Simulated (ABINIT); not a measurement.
# Bands of CdS along high-symmetry lines

Hawleyite (CdS), cubic, space group F4̄3m (No. 216), a = 5.833 Å. The plot shows bands taken from a PBE calculation by ABINIT (a plane-wave cutoff of 1279 eV). Dots are the computed points. Zero is the top of the valence band.

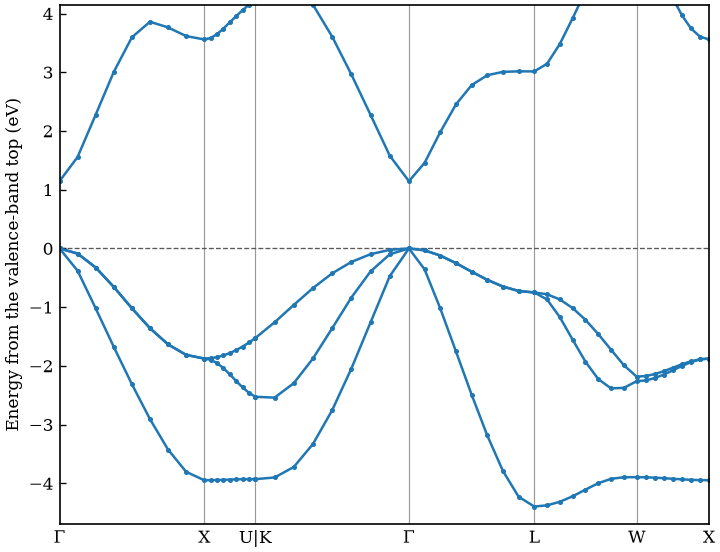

## Questions

1. Where on the path is the highest filled state?
2. Where is the bottom of the conduction band?
3. Is the gap on this path direct, and how large is it?

## Answers

1. At Γ.
2. At Γ.
3. Direct, 1.14 eV.

PBE as a rule gives too small a gap, so the measured one is probably larger. The run leaves out spin–orbit coupling, which splits some of these bands by up to a few tenths of an eV.

Measured cost of this study's runs, whether or not they are used above (ABINIT, PBE, CdS, 2 atoms, cutoff 47 Ha), all on 8 MPI ranks of Arm Neoverse V2, shared host:

| run | k-mesh | wall time |
| --- | --- | --- |
| SCF | 6×6×6 | 11 s |
| bands | – | 15 s |

Each time is that of one step. Some steps read the files of earlier runs, which need not all be listed here.
